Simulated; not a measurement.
# TaAlO4 (C2/m): the host for defect calculations

Aim: the runs on the perfect crystal TaAlO4 (C2/m) that a defect calculation needs first.

Program: an electronic-structure code. Level of theory: plane-wave PAW DFT, PBEsol; relaxation of the host's cell and atoms; PAW set soft_1, in the first sound run; inputs show where later runs differ. Results are calculated unless marked as measured.

**1. Set-up**

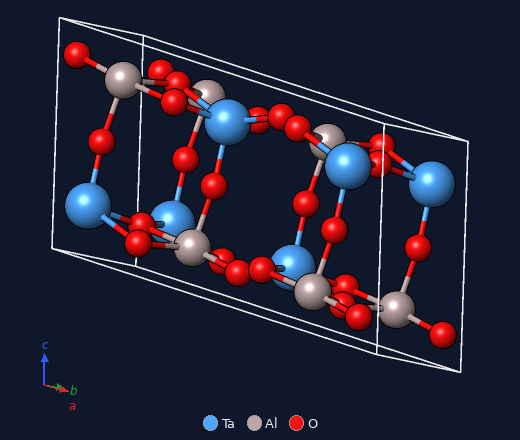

The cell as given, from a free direction (tantalum blue, aluminium light grey, oxygen red). This picture shows the conventional cell, with its axes. Some periodic images of atoms are drawn too.

**2. Host cell relaxation**

Lattice and positions are set free, within the symmetry that the program keeps.

cell/input.yaml

```yaml
crystal:
  lattice:
    - [6.0676169, -1.8894571, 0.0]
    - [6.0676169, 1.8894571, 0.0]
    - [-1.9659412, 0.0, 6.1553239]
  atoms:
    - { symbol: Ta, position: [0.10581124, 0.10581124, 0.23350194] }
    - { symbol: Ta, position: [0.89418876, 0.89418876, 0.76649806] }
    - { symbol: Al, position: [0.20091992, 0.20091992, 0.82104541] }
    - { symbol: Al, position: [0.79908008, 0.79908008, 0.17895459] }
    - { symbol: O, position: [0.64203824, 0.64203824, 0.20247442] }
    - { symbol: O, position: [0.35796176, 0.35796176, 0.79752558] }
    - { symbol: O, position: [0.05781373, 0.05781373, 0.86483217] }
    - { symbol: O, position: [0.94218627, 0.94218627, 0.13516783] }
    - { symbol: O, position: [0.85870477, 0.85870477, 0.47329336] }
    - { symbol: O, position: [0.14129523, 0.14129523, 0.52670664] }
    - { symbol: O, position: [0.73743754, 0.73743754, 0.85809083] }
    - { symbol: O, position: [0.26256246, 0.26256246, 0.14190917] }
basis:
  ecutwfc: 420
  xc_grid: 2
hamiltonian:
  xc: pbesol
  pseudopotentials: { kind: paw, paw: { folder: soft_1 }, xc_functional: pbe }
kpoints:
  mp_grid: { grid: [8, 8, 5] }
scf:
  occupations: { method: fixed }
  max_iter: 100
relax:
  f_tol: 0.005
  max_steps: 60
  cell: {}
output:
  forces: true
  stress: true
checkpoint:
  write: "../cell.run"
  compress: false
  write_wavefunctions: false
  write_every: 100000
```

Command:

```bash
$ dft run input.yaml --threads 4 --pin off --max-ram 15073MiB --backend cpu --events-out ev --progress --plain --runs-dir out
```

Numbers of over 12 decimals in the logs are rounded to 6 here.

The log of the run:

```text
[... repeated set-up lines and file paths are left out, and long positions are rounded to six places ...]
Engine: dft, aarch64-unknown-linux-gnu
Pseudopotentials: kind: paw
Pseudopotential: Ta, paw, valence charge 13, recommended cutoff 420 eV (normal), soft_1/Ta.paw
Pseudopotential: Al, paw, valence charge 3, recommended cutoff 420 eV (normal), soft_1/Al.paw
Pseudopotential: O, paw, valence charge 6, recommended cutoff 420 eV (normal), soft_1/O.paw
Functional definition: PBEsol
  exchange = pbesol_x
  correlation = pbesol_c
Crystal: 12 atoms, lattice volume = 141.135 Å³
Basis set: ecut = 420 eV, 2775 PW (Γ), exchange–correlation on 90×90×90 points (8 copies of the dense FFT grid, shifted against one another)
Bands: 52, of which v1, the nominal top of the filled ones, is band 40 counted from 1 (39 counted from 0)
Symmetry: 4 space group operations
Space group: C2/m (ITA 12), of the structure as read, at distance tolerance 5.2e-5 Å
k-points: 93 of 320
Non-local potential: Ta, projectors of the file, l = 0: 3, l = 1: 2, l = 2: 2, l = 3: 1
Non-local potential: Al, projectors of the file, l = 0: 2, l = 1: 2, l = 2: 1
Non-local potential: O, projectors of the file, l = 0: 2, l = 1: 2, l = 2: 1
PAW form: soft (Blöchl's): semilocal exchange-correlation on the pseudo side does not see the compensation charge
PAW frozen core: Ta, regenerated for the run's functional, and the local potential with it (the file was generated under x = pbe(κ = 0.804, μ = 0.219515), c = pbe(β = 0.066725))
PAW frozen core: Al, regenerated for the run's functional, and the local potential with it (the file was generated under x = pbe(κ = 0.804, μ = 0.219515), c = pbe(β = 0.066725))
PAW frozen core: O, regenerated for the run's functional, and the local potential with it (the file was generated under x = pbe(κ = 0.804, μ = 0.219515), c = pbe(β = 0.066725))
PAW one-centre angular grid: Ta, 590 points (default); XC on 64 Gauss nodes
PAW one-centre angular grid: Al, 110 points (default); XC on 64 Gauss nodes
PAW one-centre angular grid: O, 110 points (default); XC on 64 Gauss nodes
Initial density: superposition of atomic densities (chi_scale 0.1, normalization cell, long waves kept (reshape's long-wave potential 0.10 eV rms))
Initial wavefunctions: pseudopotential atomic-orbital guess
Functional: x = pbesol(κ = 0.804, μ = 0.123457), c = pbesol(β = 0.046)
SCF iter   1: F=—  HF=-25168.500791 eV  |F-HF|=—  |Δ(HF+E_count)|=         —  Δρ=7.46e-2  dr2=8.21e0  ethr=3.10e-3  ⟨swp⟩=5.0  Hψ=16075  notcnv=0  defer=929
preconditioner: auto → Resta (q_TF=auto, 2.482 Å⁻¹)  ε∞=4.6  [insulator: Δε(μ)=4.073 eV  Ē_g=13.164 eV  n_scr=36 (ndim 8)  ℏωp=25.0 eV  f_vac=0.039  ε∞_Penn≈4.6]
SCF iter   2: F=—  HF=-25166.643100 eV  |F-HF|=—  |Δ(HF+E_count)|=    1.86e0  Δρ=3.62e-2  dr2=1.80e0  ethr=3.10e-3  ⟨swp⟩=2.0  Hψ=8950  notcnv=0  defer=574
SCF iter   3: F=—  HF=-25166.270143 eV  |F-HF|=—  |Δ(HF+E_count)|=   3.73e-1  Δρ=1.58e-2  dr2=4.24e-1  ethr=2.25e-3  ⟨swp⟩=2.0  Hψ=6709  notcnv=0  defer=400
automatic band count: iteration 3 solves 47 bands in place of 52: the levels show a gap, and the empty bands left out lie too high to hold charge; the band table lists the bands solved (type scf.n_extra_bands for more)
SCF iter   4: F=—  HF=-25166.204699 eV  |F-HF|=—  |Δ(HF+E_count)|=   6.54e-2  Δρ=5.56e-3  dr2=3.79e-2  ethr=5.30e-4  ⟨swp⟩=2.0  Hψ=7124  notcnv=0  defer=465
SCF iter   5: F=—  HF=-25166.217176 eV  |F-HF|=—  |Δ(HF+E_count)|=   1.25e-2  Δρ=3.91e-3  dr2=1.97e-2  ethr=4.74e-5  ⟨swp⟩=2.0  Hψ=7402  notcnv=0  defer=465
SCF iter   6: F=—  HF=-25166.216877 eV  |F-HF|=—  |Δ(HF+E_count)|=   2.99e-4  Δρ=8.94e-4  dr2=2.10e-3  ethr=2.47e-5  ⟨swp⟩=2.0  Hψ=6924  notcnv=0  defer=372
automatic band count: iteration 6 solves 46 bands in place of 47: the levels show a gap, and the empty bands left out lie too high to hold charge; the band table lists the bands solved (type scf.n_extra_bands for more)
SCF iter   7: F=—  HF=-25166.219873 eV  |F-HF|=—  |Δ(HF+E_count)|=   3.00e-3  Δρ=7.97e-4  dr2=7.70e-4  ethr=2.62e-6  ⟨swp⟩=2.0  Hψ=7148  notcnv=0  defer=372
SCF iter   8: F=—  HF=-25166.220037 eV  |F-HF|=—  |Δ(HF+E_count)|=   1.64e-4  Δρ=1.74e-4  dr2=4.96e-5  ethr=9.62e-7  ⟨swp⟩=2.0  Hψ=6934  notcnv=0  defer=165
SCF iter   9: F=—  HF=-25166.220041 eV  |F-HF|=—  |Δ(HF+E_count)|=   3.47e-6  Δρ=7.66e-5  dr2=8.68e-6  ethr=6.20e-8  ⟨swp⟩=2.5  Hψ=8478  notcnv=0  defer=32
SCF iter  10: F=—  HF=-25166.220054 eV  |F-HF|=—  |Δ(HF+E_count)|=   1.40e-5  Δρ=6.93e-5  dr2=5.43e-6  ethr=1.08e-8  ⟨swp⟩=2.1  Hψ=7244  notcnv=0  defer=40
SCF iter  11: F=—  HF=-25166.220055 eV  |F-HF|=—  |Δ(HF+E_count)|=   3.82e-7  Δρ=2.12e-5  dr2=7.28e-7  ethr=6.79e-9  ⟨swp⟩=2.0  Hψ=7153  notcnv=0  defer=45
SCF iter  12: F=—  HF=-25166.220056 eV  |F-HF|=—  |Δ(HF+E_count)|=   9.99e-7  Δρ=8.62e-6  dr2=1.06e-7  ethr=9.10e-10  ⟨swp⟩=2.0  Hψ=7130  notcnv=0  defer=48
SCF iter  13: F=-25166.220056 eV  HF=-25166.220056 eV  |F-HF|=6.31e-9  |Δ(HF+E_count)|=   6.05e-8  Δρ=3.14e-6  dr2=1.43e-8  ethr=1.25e-10  ⟨swp⟩=5.0  Hψ=16225  notcnv=0
SCF 1 converged in 13 iterations: F = -25166.220056 eV  dr2 = 1.43e-8
  greatest PAW one-centre occupation: 0.999 electrons in one spin orbital (limit 2), on the Ta atom at site 1 (counted from 0), in its partial waves of l = 0
relax step   1: F+E_penalty+E_count = -25166.22005594 eV  Δ(F+E_penalty+E_count) = +0.000e0 eV  max|allowed force component| = 2.537e-1 eV/Å  Δτ_max = 0.0000 Å  P = -0.285 GPa  Ω = 141.135 Å³  (13 SCF iters, dr2 threshold 1.00e-7 eV, accepted)
[... the SCF cycles and remarks between the steps are left out from here to the last step ...]
relax step   2: F+E_penalty+E_count = -25166.22561749 eV  Δ(F+E_penalty+E_count) = -5.562e-3 eV  max|allowed force component| = 5.391e-2 eV/Å  Δτ_max = 0.0083 Å  P = +0.425 GPa  Ω = 140.890 Å³  energy of the carried Pulay correction = +6.481e-4 eV  (5 SCF iters, dr2 threshold 1.20e-6 eV, accepted)
relax step   3: F+E_penalty+E_count = -25166.22589263 eV  Δ(F+E_penalty+E_count) = -2.751e-4 eV  max|allowed force component| = 2.004e-2 eV/Å  Δτ_max = 0.0028 Å  P = +0.109 GPa  Ω = 141.153 Å³  energy of the carried Pulay correction = -4.631e-5 eV  (5 SCF iters, dr2 threshold 1.14e-6 eV, accepted)
relax step   4: F+E_penalty+E_count = -25166.22577417 eV  Δ(F+E_penalty+E_count) = +1.185e-4 eV  max|allowed force component| = 1.516e-2 eV/Å  Δτ_max = 0.0009 Å  P = -0.009 GPa  Ω = 141.239 Å³  energy of the carried Pulay correction = -2.727e-4 eV  (5 SCF iters, dr2 threshold 1.38e-7 eV, accepted)
relax step   5: F+E_penalty+E_count = -25166.22578218 eV  Δ(F+E_penalty+E_count) = -8.011e-6 eV  max|allowed force component| = 7.230e-3 eV/Å  Δτ_max = 0.0007 Å  P = -0.015 GPa  Ω = 141.243 Å³  energy of the carried Pulay correction = -2.834e-4 eV  (5 SCF iters, dr2 threshold 1.44e-8 eV, accepted)
relax step   6: F+E_penalty+E_count = -25166.22580398 eV  Δ(F+E_penalty+E_count) = -2.180e-5 eV  max|allowed force component| = 3.493e-3 eV/Å  Δτ_max = 0.0010 Å  P = -0.007 GPa  Ω = 141.235 Å³  energy of the carried Pulay correction = -2.638e-4 eV  (6 SCF iters, dr2 threshold 3.27e-9 eV, accepted)
Initial wavefunctions: pseudopotential atomic-orbital guess (no wavefunctions were taken with the density)
iter 1 solved again at ethr=1.39e-7 eV; its pass at ethr=3.10e-3 eV (dr2=1.11e-4 eV) is discarded
SCF iter   1: F=—  HF=-25166.226224 eV  |F-HF|=—  |Δ(HF+E_count)|=         —  Δρ=2.68e-5  dr2=6.90e-8  ethr=1.39e-7  ⟨swp⟩=4.4  Hψ=30940  notcnv=0  defer=930
SCF iter   2: F=—  HF=-25166.226107 eV  |F-HF|=—  |Δ(HF+E_count)|=   1.17e-4  Δρ=1.41e-5  dr2=2.84e-8  ethr=8.62e-11  ⟨swp⟩=3.1  Hψ=10774  notcnv=0  defer=929
SCF iter   3: F=—  HF=-25166.226110 eV  |F-HF|=—  |Δ(HF+E_count)|=   3.12e-6  Δρ=6.61e-6  dr2=5.19e-9  ethr=3.55e-11  ⟨swp⟩=2.0  Hψ=6782  notcnv=0  defer=929
SCF iter   4: F=—  HF=-25166.226111 eV  |F-HF|=—  |Δ(HF+E_count)|=   8.62e-7  Δρ=1.34e-6  dr2=4.39e-10  ethr=6.48e-12  ⟨swp⟩=2.0  Hψ=6373  notcnv=0  defer=929
SCF iter   5: F=-25166.226111 eV  HF=-25166.226111 eV  |F-HF|=2.18e-11  |Δ(HF+E_count)|=   3.40e-8  Δρ=2.67e-7  dr2=8.98e-11  ethr=1.00e-12  ⟨swp⟩=5.0  Hψ=17504  notcnv=0
SCF 7 converged in 5 iterations: F = -25166.226111 eV  dr2 = 8.98e-11
relax step   7: F+E_penalty+E_count = -25166.22611101 eV  Δ(F+E_penalty+E_count) = -3.070e-4 eV  max|allowed force component| = 3.486e-3 eV/Å  Δτ_max = 0.0000 Å  P = -0.003 GPa  Ω = 141.235 Å³  stress off target by 1.79e-2 GPa  SCF on the basis re-selected at this cell (its energy is not comparable with the rows above)  (5 SCF iters)
basis re-selected at this cell: Δ(F+E_penalty+E_count) = -3.070e-4 eV, ΔP = +0.004 GPa vs the last step (what re-selecting the basis moved, of the pressure what is left beyond the Pulay correction that the steps carried, after the strain that the cell walked [...]
SCF converged after 5 iterations
Free energy (F): -25166.226111 eV
Harris-Foulkes:  -25166.226111 eV  (|F-HF|=2.18e-11)
Internal energy: -25166.226111 eV  (E = F + TS)
E sigma→0 (E₀):  -25166.226111 eV
Fermi energy:    6.513922 eV
--- Per-component energies (eV) ---
  E_band       = -537.353090
  E_kinetic    = 2182.998372
  E_local      = -5479.798495  (includes V_loc(G=0)·N_el)
  E_nonlocal   = 426.779164
  E_hartree    = 2075.579352
  E_xc         = -1278.225278
  E_vxc        = -1251.656952  (∫ρ·V_xc dr)
  E_paw        = -18534.998521  (= ΣΔE_a)
  E_vpaw       = -566.840584  (= ΣTr[D̂ρ^β])
  E_aug_tail   = 0.006419  (compensation charges beyond the density's cutoff)
  E_ewald      = -4559.315131
  E_core_change = 0.748007  (= ΣΔE_core)
  E_smearing   = -0.000000  (= −TS)
  E_closure    = -0.000000  (closes the sum)
  Σ components = -25166.226111   (vs F -25166.226111, Δ=0.00e0)
--- Forces (eV/Å), atoms counted from 1 ---
  atom   1  Ta     0.00095199    -0.00000000     0.00336808
  atom   2  Ta    -0.00095199     0.00000000    -0.00336808
  atom   3  Al     0.00103621    -0.00000000     0.00304489
  atom   4  Al    -0.00103621     0.00000000    -0.00304489
  atom   5  O     -0.00054626     0.00000000    -0.00119295
  atom   6  O      0.00054626    -0.00000000     0.00119295
  atom   7  O      0.00150669     0.00000000     0.00034906
  atom   8  O     -0.00150669    -0.00000000    -0.00034906
  atom   9  O     -0.00052933    -0.00000000     0.00154933
  atom  10  O      0.00052933     0.00000000    -0.00154933
  atom  11  O      0.00147537    -0.00000000    -0.00348624
  atom  12  O     -0.00147537     0.00000000     0.00348624
  max |Σ_I F_I| component: 1.30e-18 eV/Å
--- Stress (GPa, compression-positive) ---
        0.014310       0.000000       0.000854
        0.000000      -0.004298      -0.000000
        0.000848      -0.000000      -0.017857
  P = ⅓ Tr σ = -0.0026 GPa (-0.026 kbar)
--- Relaxed structure (6 steps of the walk, 6 accepted, 1 SCFs on fresh bases) ---
  F+E_penalty+E_count = -25166.22611101 eV   max|allowed force component| = 3.486e-3 eV/Å   (the final SCF, on the basis selected at the relaxed cell)
  cell:  # Å, volume = 141.2353 Å³
    - [6.075924, -1.891044, 0.00203233]
    - [6.075924, 1.891044, 0.00203233]
    - [-1.966571, 0.0, 6.145439]
  atoms:
    - { symbol: Ta, position: [0.105845, 0.105845, 0.231720] }
    - { symbol: Ta, position: [0.894155, 0.894155, 0.768280] }
    - { symbol: Al, position: [0.200894, 0.200894, 0.820421] }
    - { symbol: Al, position: [0.799106, 0.799106, 0.179579] }
    - { symbol: O, position: [0.641518, 0.641518, 0.202223] }
    - { symbol: O, position: [0.358482, 0.358482, 0.797777] }
    - { symbol: O, position: [0.057416, 0.057416, 0.865055] }
    - { symbol: O, position: [0.942584, 0.942584, 0.134945] }
    - { symbol: O, position: [0.858811, 0.858811, 0.474963] }
    - { symbol: O, position: [0.141189, 0.141189, 0.525037] }
    - { symbol: O, position: [0.737697, 0.737697, 0.857754] }
    - { symbol: O, position: [0.262303, 0.262303, 0.142246] }
```

Run time: 53 s. Hardware: 4 threads of Arm Neoverse V1, shared host; peak memory 0.86 GiB.

Step by step:

```csv
step,energy less that of the first step (eV),largest force component (eV/Å),pressure (GPa),volume (Å³)
1,0.0000,0.2537,-0.28,141.14
2,-0.0056,0.0539,0.42,140.89
3,-0.0058,0.0200,0.11,141.15
4,-0.0057,0.0152,-0.01,141.24
5,-0.0057,0.0072,-0.01,141.24
6,-0.0057,0.0035,-0.01,141.24
7*,-0.0061,0.0035,0.00,141.24
```

Relaxation steps marked * repeat the geometry before them on a plane-wave basis chosen anew for their cell, so energy and pressure can jump there.

The run keeps the 4 symmetry operations that it works with, so distortions that break them were not tested.

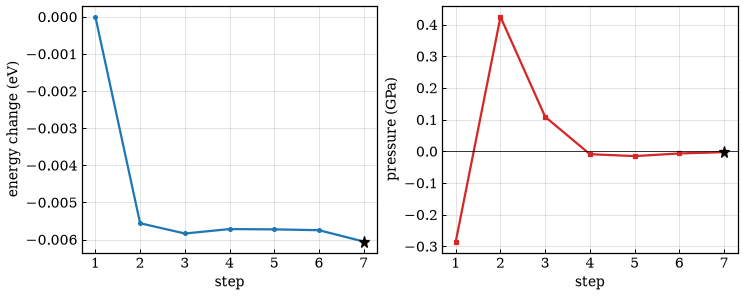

Energy and pressure along the relaxation. Stars mark steps on a basis chosen anew.

```csv
cell as run,before,after,change
a (Å),6.355,6.363,+0.1 %
b (Å),6.355,6.363,+0.1 %
c (Å),6.462,6.452,-0.1 %
α (°),106.89,106.90,+0.0 %
β (°),106.89,106.90,+0.0 %
γ (°),34.59,34.58,-0.0 %
volume (Å³/atom),11.76,11.77,+0.1 %
```

The atoms that moved most (Å, as changes of fractional coordinates times the final cell):

```csv
atom,dx,dy,dz,length
Ta2,-0.004,0.000,0.011,0.012
Ta1,0.004,0.000,-0.011,0.012
O10,0.002,0.000,-0.010,0.010
O9,-0.002,0.000,0.010,0.010
O6,0.006,0.000,0.002,0.006
O5,-0.006,0.000,-0.002,0.006
O7,-0.005,0.000,0.001,0.005
O8,0.005,0.000,-0.001,0.005
```

This step gave:

```
pressure : -0.002615 GPa
```

The relaxation ends with a largest force component of 0.0035 eV/Å and a pressure of 0.00 GPa.

(Part 1 of 3 ends here.)

[Logs are printed without paths, hosts, clocks, repeated set-up lines and the standing remarks that a program may print on its own settings, such as how far it seeks lower states.]

[Hosts, paths, dates, database ids (printed as entryN), source tags and the programs' standing remarks are cut or masked in the printed files.]

[Runs of the host that timed out are not shown.]

[For some hosts the program warned that the k-mesh of the response run may be too coarse for force constants and the static dielectric constant; such warnings are not always shown.]
